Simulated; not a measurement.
**CsH (Fm-3m): phonons against volume**

Which modes of CsH drive its thermal expansion?

Method: DFT PBEsol, scalar-relativistic, plane waves, PAW.

The database entry behind the starting cell differs from later determinations by our own check (0.1 to 0.3 % short, probably kX units), so it need not match the best structure at ambient conditions.

## Step 1: Starting point

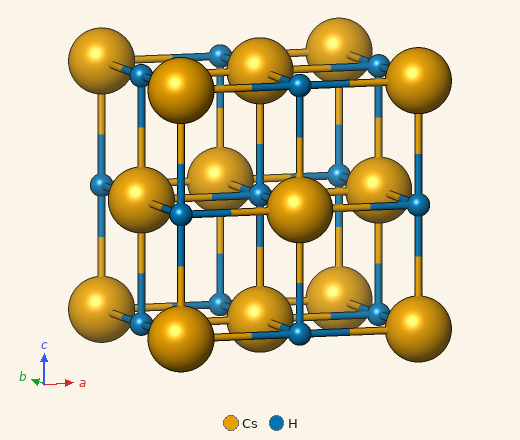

The starting structure, seen slightly off an axis (caesium orange, hydrogen blue). This picture shows the conventional cell, with its axes. Some periodic images of atoms are drawn too.

Structure file:

```cif
data_structure
_symmetry_space_group_name_H-M 'P 1'
_symmetry_Int_Tables_number 1
_cell_length_a 4.5085
_cell_length_b 4.5085
_cell_length_c 4.5085
_cell_angle_alpha 60.000
_cell_angle_beta 60.000
_cell_angle_gamma 60.000
_cell_volume 64.80
loop_
_atom_site_label
_atom_site_type_symbol
_atom_site_fract_x
_atom_site_fract_y
_atom_site_fract_z
_atom_site_occupancy
Cs1 Cs 0.00000 0.00000 0.00000 1
H2 H 0.50000 0.50000 0.50000 1
```

## Step 2: Probe on a coarse mesh

Before spending time, one coarse run tells the gap and the pressure of the starting cell.

Input file input.yaml:

```yaml
crystal:
  lattice:
    - [0.0, 3.188, 3.188]
    - [3.188, 0.0, 3.188]
    - [3.188, 3.188, 0.0]
  atoms:
    - { symbol: Cs, position: [0.0, 0.0, 0.0] }
    - { symbol: H, position: [0.5, 0.5, 0.5] }
kpoints:
  mp_grid: { grid: [6, 6, 6] }
hamiltonian:
  xc: pbesol
scf:
  occupations: { method: gaussian, width: 0.1 }
output:
  forces: true
  stress: true
  eigenvalues: true
```

Command:

```sh
dft run input.yaml --threads 2 --pin off --max-ram 5120MiB --backend cpu --events-out ev --progress --plain --runs-dir out
```

Numbers of over 12 decimals in the logs are rounded to 6 here.

What it wrote:

```text
Engine: dft, aarch64-unknown-linux-gnu
Pseudopotentials: kind: paw
Pseudopotential: Cs, paw, valence charge 9, recommended cutoff 420 eV (normal), Cs.paw
Pseudopotential: H, paw, valence charge 1, recommended cutoff 420 eV (normal), H.paw
Functional definition: PBEsol
  exchange = pbesol_x
  correlation = pbesol_c
Crystal: 2 atoms, lattice volume = 64.801 Å³
Basis set: ecut = 420 eV, 1243 PW (Γ), exchange–correlation on 64×64×64 points (8 copies of the dense FFT grid, shifted against one another)
Bands: 9, of which v1, the nominal top of the filled ones, is band 5 counted from 1 (4 counted from 0)
Symmetry: 48 space group operations
Space group: Fm-3m (ITA 225), of the structure as read, at distance tolerance 4.0e-5 Å
k-points: 16 of 216
Non-local potential: Cs, projectors of the file, l = 0: 3, l = 1: 2, l = 2: 2, l = 3: 2
Non-local potential: H, projectors of the file, l = 0: 2, l = 1: 1
PAW form: soft (Blöchl's): semilocal exchange-correlation on the pseudo side does not see the compensation charge
PAW frozen core: Cs, regenerated for the run's functional, and the local potential with it (the file was generated under x = pbe(κ = 0.804, μ = 0.219515), c = pbe(β = 0.066725))
PAW one-centre angular grid: Cs, 194 points (default); XC on 64 Gauss nodes
PAW one-centre angular grid: H, 110 points (default); XC on 64 Gauss nodes
Initial density: superposition of atomic densities (neutral atoms: chi_scale 0, normalization atom), corrected by the library's trained network
Initial wavefunctions: pseudopotential atomic-orbital guess
Functional: x = pbesol(κ = 0.804, μ = 0.123457), c = pbesol(β = 0.046)
SCF iter   1: F=—  HF=-5601.797603 eV  |F-HF|=—  |Δ(HF+E_count)|=         —  Δρ=4.34e-3  dr2=1.27e-2  ethr=1.77e-3  ⟨swp⟩=6.1  Hψ=1168  notcnv=0
preconditioner: auto → none  [insulator: Δε(μ)=2.025 eV  Ē_g=11.354 eV  σ=0.100 eV  W_gap=1.00  n_scr=14 (ndim 8)  ℏωp=13.0 eV  f_vac=0.018  D(μ)=0.00/eV (n_scr^D=0)  ε∞_Penn≈2.3]
SCF iter   2: F=—  HF=-5601.793540 eV  |F-HF|=—  |Δ(HF+E_count)|=   4.06e-3  Δρ=9.08e-4  dr2=4.62e-4  ethr=1.27e-4  ⟨swp⟩=1.2  Hψ=276  notcnv=0
SCF iter   3: F=—  HF=-5601.793481 eV  |F-HF|=—  |Δ(HF+E_count)|=   5.85e-5  Δρ=1.98e-4  dr2=1.80e-5  ethr=4.62e-6  ⟨swp⟩=1.9  Hψ=159  notcnv=0
SCF iter   4: F=—  HF=-5601.793487 eV  |F-HF|=—  |Δ(HF+E_count)|=   5.54e-6  Δρ=4.82e-5  dr2=7.94e-7  ethr=1.80e-7  ⟨swp⟩=2.1  Hψ=222  notcnv=0
iter 5 did not close the SCF: its close was put off for the readings that it lacked (scf_convergence_deferred on its scf_iter line)
SCF iter   5: F=-5601.793487 eV  HF=-5601.793487 eV  |F-HF|=1.24e-8  |Δ(HF+E_count)|=   4.21e-7  Δρ=6.14e-6  dr2=1.85e-8  ethr=7.94e-9  ⟨swp⟩=2.7  Hψ=221  notcnv=0
SCF iter   6: F=-5601.793487 eV  HF=-5601.793487 eV  |F-HF|=3.56e-10  |Δ(HF+E_count)|=   7.05e-9  Δρ=6.11e-7  dr2=2.19e-10  ethr=1.85e-10  ⟨swp⟩=2.2  Hψ=515  notcnv=0
SCF 1 converged in 6 iterations: F = -5601.793487 eV  dr2 = 2.19e-10
  greatest PAW one-centre occupation: 0.927 electrons in one spin orbital (limit 2), on the Cs atom at site 0 (counted from 0), in its partial waves of l = 0
SCF converged after 6 iterations
Free energy (F): -5601.793487 eV
Harris-Foulkes:  -5601.793487 eV  (|F-HF|=3.56e-10)
Internal energy: -5601.793487 eV  (E = F + TS)
E sigma→0 (E₀):  -5601.793487 eV
Fermi energy:    4.305877 eV
--- Per-component energies (eV) ---
  E_band       = -61.114311
  E_kinetic    = 154.916302
  E_local      = -265.802125  (includes V_loc(G=0)·N_el)
  E_nonlocal   = 32.392131
  E_hartree    = 88.541297
  E_xc         = -181.415956
  E_vxc        = -137.490227  (∫ρ·V_xc dr)
  E_paw        = -4983.883519  (= ΣΔE_a)
  E_vpaw       = -22.212082  (= ΣTr[D̂ρ^β])
  E_aug_tail   = -0.001048  (compensation charges beyond the density's cutoff)
  E_ewald      = -446.684729
  E_core_change = 0.144160  (= ΣΔE_core)
  E_smearing   = -0.000000  (= −TS)
  E_closure    = -0.000000  (closes the sum)
  Σ components = -5601.793487   (vs F -5601.793487, Δ=0.00e0)
--- Forces (eV/Å), atoms counted from 1 ---
  atom   1  Cs    -0.00000000     0.00000000    -0.00000000
  atom   2  H      0.00000000     0.00000000     0.00000000
  max |Σ_I F_I| component: 7.64e-31 eV/Å
--- Stress (GPa, compression-positive) ---
       -0.522659      -0.000000      -0.000000
        0.000000      -0.522659      -0.000000
        0.000000       0.000000      -0.522659
  P = ⅓ Tr σ = -0.5227 GPa (-5.227 kbar)
--- Band table (eV; the first three rows and the last of 16) ---
  k-point 0: bands = ["-18.2119", "-4.6491", "-4.6491", "-4.6491", "1.4557", "8.3717", "8.3717", "8.3717", "9.0464"]
  k-point 1: bands = ["-18.1926", "-4.8882", "-4.6731", "-4.6731", "1.8692", "7.4919", "8.5090", "8.5090", "8.8395"]
  k-point 2: bands = ["-18.1535", "-5.3086", "-4.7202", "-4.7202", "2.7191", "6.0755", "8.1550", "8.1550", "9.3934"]
  k-point 15: bands = ["-18.1086", "-5.2668", "-5.0434", "-4.9577", "2.3762", "6.7782", "7.9357", "8.7304", "11.4836"]
```

Wall time 0.51 s (2 threads of Arm Neoverse V2, shared host); peak memory 0.28 GiB.

This step gave:

- pressure: -0.5227 GPa
- gap on the k-mesh: 2.146 eV
- volume per atom: 32.40 Å³

The start is under -0.52 GPa at this level and looks like an insulator or semiconductor on this mesh.

## Step 3: Relaxation

The vibrations must be taken about the equilibrium of this functional, not about the starting cell, so the structure is relaxed.

input.yaml, the sections that differ from step 2:

```yaml
kpoints:
  mp_grid: { grid: [8, 8, 8] }
scf:
  occupations: { method: gaussian, width: 0.02 }
output:
  forces: true
  stress: true
  eigenvalues: true
  write_density: true
  write_potential: true
  elf: true
  volumetric_format: npy
relax:
  adjacent_minimum: "off"
  f_tol: 0.005
  max_steps: 80
  cell: { stress_tol: 0.05 }
# crystal, hamiltonian: as in step 2
```

What it wrote:

```text
[...]
Crystal: 2 atoms, lattice volume = 64.801 Å³
Basis set: ecut = 420 eV, 1243 PW (Γ), exchange–correlation on 64×64×64 points (8 copies of the dense FFT grid, shifted against one another)
Bands: 9, of which v1, the nominal top of the filled ones, is band 5 counted from 1 (4 counted from 0)
Symmetry: 48 space group operations
[...]
k-points: 29 of 512
[...]
SCF iter   1: F=—  HF=-5601.797679 eV  |F-HF|=—  |Δ(HF+E_count)|=         —  Δρ=4.35e-3  dr2=1.28e-2  ethr=1.77e-3  ⟨swp⟩=6.7  Hψ=2223  notcnv=0
[...]
SCF iter   6: F=-5601.793542 eV  HF=-5601.793542 eV  |F-HF|=3.44e-10  |Δ(HF+E_count)|=   8.99e-9  Δρ=6.38e-7  dr2=2.60e-10  ethr=2.19e-10  ⟨swp⟩=5.9  Hψ=1350  notcnv=0
SCF 1 converged in 6 iterations: F = -5601.793542 eV  dr2 = 2.60e-10
[...]
relax step   1: F+E_penalty+E_count = -5601.79354187 eV  Δ(F+E_penalty+E_count) = +0.000e0 eV  max|allowed force component| = 8.053e-31 eV/Å  Δτ_max = 0.0000 Å  P = -0.523 GPa  Ω = 64.801 Å³  (6 SCF iters, dr2 threshold 1.00e-7 eV, accepted)
Crystal: 2 atoms, lattice volume = 63.144 Å³
[...]
iter 1 solved again at ethr=1.17e-5 eV; its pass at ethr=3.10e-3 eV (dr2=1.17e-3 eV) is discarded
[...]
SCF iter   4: F=-5601.798069 eV  HF=-5601.798069 eV  |F-HF|=6.61e-8  |Δ(HF+E_count)|=   6.50e-6  Δρ=6.24e-6  dr2=4.06e-8  ethr=2.00e-9  ⟨swp⟩=8.1  Hψ=2023  notcnv=0
SCF 2 converged in 4 iterations: F = -5601.798069 eV  dr2 = 4.06e-8
relax step   2: F+E_penalty+E_count = -5601.79806933 eV  Δ(F+E_penalty+E_count) = -4.527e-3 eV  max|allowed force component| = 2.291e-31 eV/Å  Δτ_max = 0.0000 Å  P = -0.300 GPa  Ω = 63.144 Å³  energy of the carried Pulay correction = +2.427e-4 eV  (4 SCF iters, dr2 threshold 2.00e-7 eV, accepted)
Crystal: 2 atoms, lattice volume = 61.044 Å³
[...]
SCF iter   4: F=-5601.800245 eV  HF=-5601.800245 eV  |F-HF|=1.47e-9  |Δ(HF+E_count)|=   1.06e-5  Δρ=1.12e-5  dr2=8.82e-8  ethr=2.00e-9  ⟨swp⟩=8.8  Hψ=2087  notcnv=0
SCF 3 converged in 4 iterations: F = -5601.800245 eV  dr2 = 8.82e-8
relax step   3: F+E_penalty+E_count = -5601.80024488 eV  Δ(F+E_penalty+E_count) = -2.176e-3 eV  max|allowed force component| = 2.514e-30 eV/Å  Δτ_max = 0.0000 Å  P = +0.025 GPa  Ω = 61.044 Å³  energy of the carried Pulay correction = +5.591e-4 eV  (4 SCF iters, dr2 threshold 2.00e-7 eV, accepted)
Basis set: ecut = 420 eV, 1243 PW (Γ), exchange–correlation on 60×60×60 points (8 copies of the dense FFT grid, shifted against one another)
[...]
SCF iter   4: F=-5601.799756 eV  HF=-5601.799756 eV  |F-HF|=2.18e-11  |Δ(HF+E_count)|=   9.58e-9  Δρ=1.38e-7  dr2=1.27e-11  ethr=1.00e-12  ⟨swp⟩=5.0  Hψ=1281  notcnv=0
SCF 4 converged in 4 iterations: F = -5601.799756 eV  dr2 = 1.27e-11
relax step   4: F+E_penalty+E_count = -5601.79975596 eV  Δ(F+E_penalty+E_count) = +4.889e-4 eV  max|allowed force component| = 2.580e-30 eV/Å  Δτ_max = 0.0000 Å  P = +0.019 GPa  Ω = 61.044 Å³  stress off target by 1.91e-2 GPa  SCF on the basis re-selected at this cell (its energy is not comparable with the rows above)  (4 SCF iters)
basis re-selected at this cell: Δ(F+E_penalty+E_count) = +4.889e-4 eV, ΔP = -0.006 GPa vs the last step (what re-selecting the basis moved, of the pressure what is left beyond the Pulay correction that the steps carried, after the strain that the cell walked since its last selection, with what the two solves' SCF thresholds leave and, on support functions, any second-order correction that the steps lacked; it is no measure of the basis error at this ecutwfc). The dense FFT grid was sized anew with the basis: this SCF ran on 30×30×30 points, the steps before it on 32×32×32, so part of this shift can come from that change (see relax.cell in the input reference). [rest of the remark cut]
SCF converged after 4 iterations
Free energy (F): -5601.799756 eV
[...]
Internal energy: -5601.799756 eV  (E = F + TS)
E sigma→0 (E₀):  -5601.799756 eV
Fermi energy:    4.750942 eV
[...]
--- Stress (GPa, compression-positive) ---
        0.019098      -0.000000      -0.000000
       -0.000000       0.019098      -0.000000
       -0.000000      -0.000000       0.019098
  P = ⅓ Tr σ = 0.0191 GPa (0.191 kbar)
--- Band table (eV; the first three rows and the last of 29) ---
[...]
--- Relaxed structure (3 steps of the walk, 3 accepted, 1 SCFs on fresh bases) ---
  F+E_penalty+E_count = -5601.79975596 eV   max|allowed force component| = 2.580e-30 eV/Å   (the final SCF, on the basis selected at the relaxed cell)
  cell:  # Å, volume = 61.0443 Å³
    - [0, 3.125155, 3.125155]
    - [3.125155, 0, 3.125155]
    - [3.125155, 3.125155, 0]
  atoms:
    - { symbol: Cs, position: [0, 0, 0] }
    - { symbol: H, position: [0.500000, 0.500000, 0.500000] }
```

The job ended after 2.8 s (2 threads; peak memory 0.33 GiB; 5.2 s of CPU time).

Relaxation path:

```
step  energy less that of the first step (eV)  largest force component (eV/Å)  pressure (GPa)  volume (Å³)
   1                                   0.0000                          0.0000           -0.52        64.80
   2                                  -0.0045                          0.0000           -0.30        63.14
   3                                  -0.0067                          0.0000            0.02        61.04
  4*                                  -0.0062                          0.0000            0.02        61.04
```

Relaxation steps marked * repeat the geometry before them on a plane-wave basis chosen anew for their cell, so energy and pressure can jump there.

The run keeps the 48 symmetry operations that it works with, so distortions that break them were not tested.

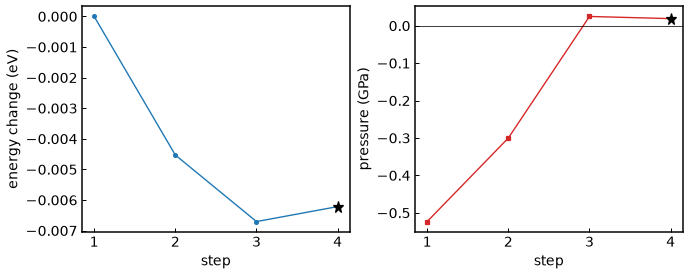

Energy and pressure along the relaxation. Stars mark steps on a basis chosen anew.

```
conventional cell, symmetrised  before  after  change
                         a (Å)   6.376  6.250  -2.0 %
                         b (Å)   6.376  6.250  -2.0 %
                         c (Å)   6.376  6.250  -2.0 %
              volume (Å³/atom)   32.40  30.52  -5.8 %
```

Final coordinates:

```cif
data_structure
_symmetry_space_group_name_H-M 'P 1'
_symmetry_Int_Tables_number 1
_cell_length_a 4.4196
_cell_length_b 4.4196
_cell_length_c 4.4196
_cell_angle_alpha 60.000
_cell_angle_beta 60.000
_cell_angle_gamma 60.000
_cell_volume 61.04
loop_
_atom_site_label
_atom_site_type_symbol
_atom_site_fract_x
_atom_site_fract_y
_atom_site_fract_z
_atom_site_occupancy
Cs1 Cs 0.00000 0.00000 0.00000 1
H2 H 0.50000 0.50000 0.50000 1
```

This step gave:

```
pressure          : 0.01910 GPa
gap on the k-mesh : 2.063 eV
volume per atom   : 30.52 Å³
```

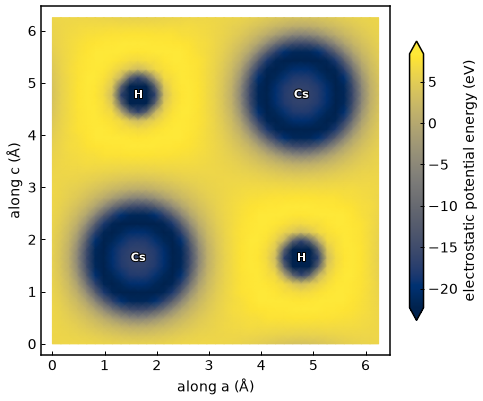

Electrostatic potential energy in the ac plane of the conventional cell at fractional y = 0.000, with atoms of Cs and H within 0.2 Å of it. With pseudopotentials it is smooth inside the atoms' cores, unlike the true potential. The map starts off the cell's origin, so that atoms lie inside it.

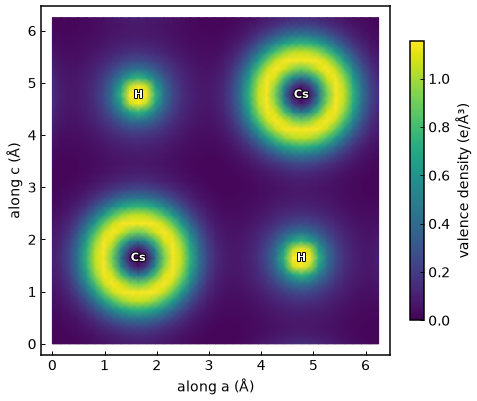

Valence density in the ac plane of the conventional cell at fractional y = 0.000, with atoms of Cs and H within 0.2 Å of it. It is the smooth field of the valence electrons, not physical close to the nuclei. The map starts off the cell's origin, so that atoms lie inside it.

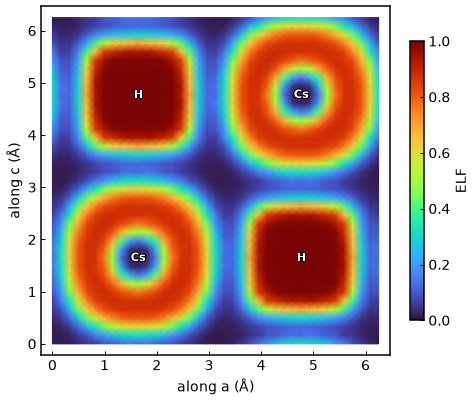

ELF in the ac plane of the conventional cell at fractional y = 0.000, with atoms of Cs and H within 0.2 Å of it. It is the smooth field of the valence electrons, not physical close to the nuclei. The map starts off the cell's origin, so that atoms lie inside it.

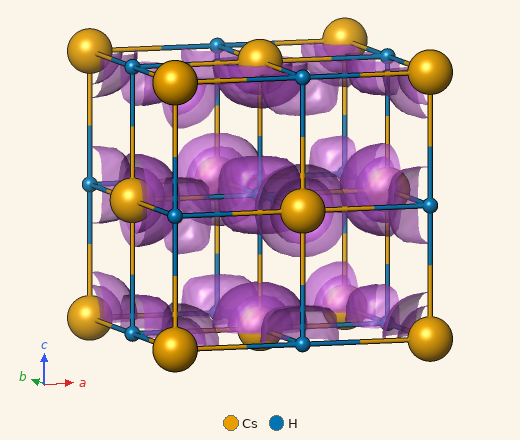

Surface of ELF = 0.85.

The relaxation ends with a pressure of 0.02 GPa.

## Step 4: Tight relaxation

The thresholds are tightened for a last relaxation ahead of the phonons, and where mesh or smearing change with them the cell follows.

Input file input.yaml:

```yaml
crystal:
  lattice:
    - [0.0, 3.1251553719, 3.1251553719]
    - [3.1251553719, 0.0, 3.1251553719]
    - [3.1251553719, 3.1251553719, 0.0]
  atoms:
    - { symbol: Cs, position: [0.0, 0.0, 0.0] }
    - { symbol: H, position: [0.5, 0.5, 0.5] }
kpoints:
  mp_grid: { grid: [8, 8, 8] }
hamiltonian:
  xc: pbesol
scf:
  occupations: { method: fixed }
output:
  forces: true
  stress: true
  eigenvalues: true
relax:
  adjacent_minimum: "off"
  f_tol: 0.001
  max_steps: 60
  cell: { stress_tol: 0.01 }
```

What it wrote:

```text
[...]
Crystal: 2 atoms, lattice volume = 61.044 Å³
Basis set: ecut = 420 eV, 1243 PW (Γ), exchange–correlation on 60×60×60 points (8 copies of the dense FFT grid, shifted against one another)
Bands: 9, of which v1, the nominal top of the filled ones, is band 5 counted from 1 (4 counted from 0)
Symmetry: 48 space group operations
[...]
k-points: 29 of 512
[...]
-0.000000      -0.000000       0.009736
  P = ⅓ Tr σ = 0.0097 GPa (0.097 kbar)
--- Band table (eV; the first three rows and the last of 29) ---
[...]
--- Relaxed structure (2 steps of the walk, 2 accepted, 1 SCFs on fresh bases) ---
[...]
cell:  # Å, volume = 61.1006 Å³
    - [0, 3.126117, 3.126117]
    - [3.126117, 0, 3.126117]
    - [3.126117, 3.126117, 0]
  atoms:
    - { symbol: Cs, position: [0, 0, 0] }
    - { symbol: H, position: [0.5, 0.5, 0.5] }
[key lines of the parts left out:]
SCF converged after 5 iterations
Free energy (F): -5601.799763 eV
Fermi energy:    3.711754 eV
```

Run time: 2 s. Hardware: 2 threads; peak memory 0.31 GiB.

Little changed from the start: no atom moved by 0.005 Å and no cell edge by 0.1 %.

This step gave:

| Item | Value |
| --- | --- |
| pressure | 0.009736 GPa |
| gap on the k-mesh | 2.064 eV |
| volume per atom | 30.55 Å³ |

The residual pressure is 0.0097 GPa, small enough for phonons.

[end of part 1 of 4]

[Logs are printed without paths, hosts, clocks, repeated set-up lines and the standing remarks that a program may print on its own settings, such as how far it seeks lower states.]

[Hosts, paths, dates, database ids (printed as entryN), source tags and the programs' standing remarks are cut or masked in the printed files.]

[A step with changed settings may run another functional than the one named; its input shows which.]

[Pressures of single members of a volume series are the stress at the run's cutoff; with an incomplete basis they can lie off −dE/dV of the same runs, and they are not shown converged.]
